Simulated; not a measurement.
Ge

Input file:

```
crystal:
  lattice:
    - [0.0, 2.761705063, 2.4460421743]
    - [2.761705063, 0.0, 2.4460421743]
    - [2.761705063, 2.761705063, 0.0]
  atoms:
    - { symbol: Ge, position: [0.5, 0.5, 0.5] }
    - { symbol: Ge, position: [0.75, 0.75, 0.75] }
basis:
  ecutwfc: 420
kpoints:
  mp_grid: { grid: [16, 16, 16] }
hamiltonian:
  xc: lda
scf:
  occupations: { method: gaussian, width: 0.15 }
output:
  forces: true
  stress: true
  eigenvalues: true
  write_density: true
  write_potential: true
  elf: true
  volumetric_format: npy
```

Launched as:

```sh
dft run input.yaml --threads 1 --pin off --max-ram 2048MiB --backend cpu --events-out ev --progress --plain --runs-dir out
```

Below, planes, directions and counts refer to the conventional cell (a = 3.91 Å, b = 3.91 Å, c = 4.89 Å, α = 90.00°, β = 90.00°, γ = 90.00°).

Space group I4₁/amd; computed pressure about 18 GPa in this cell.

These are results of an electronic-structure code, DFT LDA, scalar-relativistic, plane waves, PAW, not measurements.

Predict the valence pseudo-density and electron localisation function between the atoms.

Answer. Ge–Ge (2.30 Å): ρ is about 0.63 e/Å³ halfway; the ELF peaks at about 0.75 between the atoms.

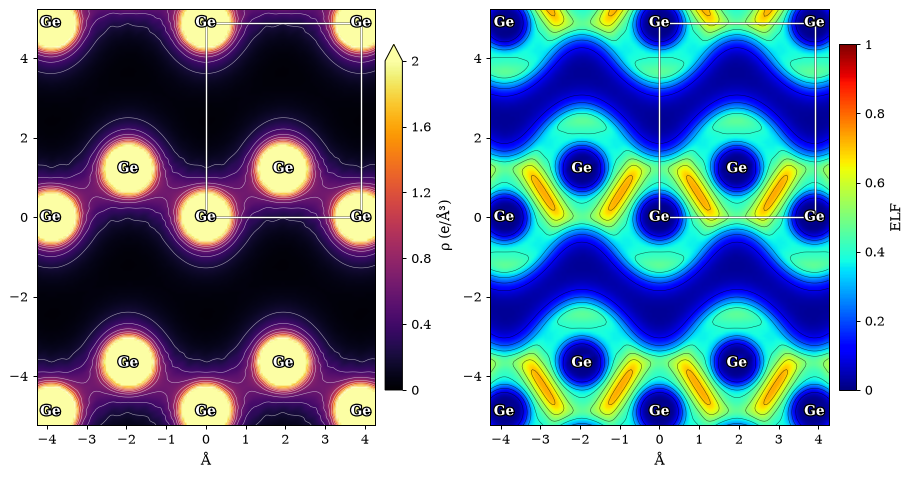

Computed valence pseudo-density and electron localisation function on the (100) plane of the conventional cell, in this order. 

The density is the valence pseudo-density of a PAW calculation; it isn't the true density close to the nuclei.

Cost: the LDA single point behind this (2 atoms in its input) took 11 s of wall time on one thread of AMD EPYC 7R43 (Zen 3), with a peak memory of 0.49 GiB. The host was shared, so the time is rough. The program was a development build.
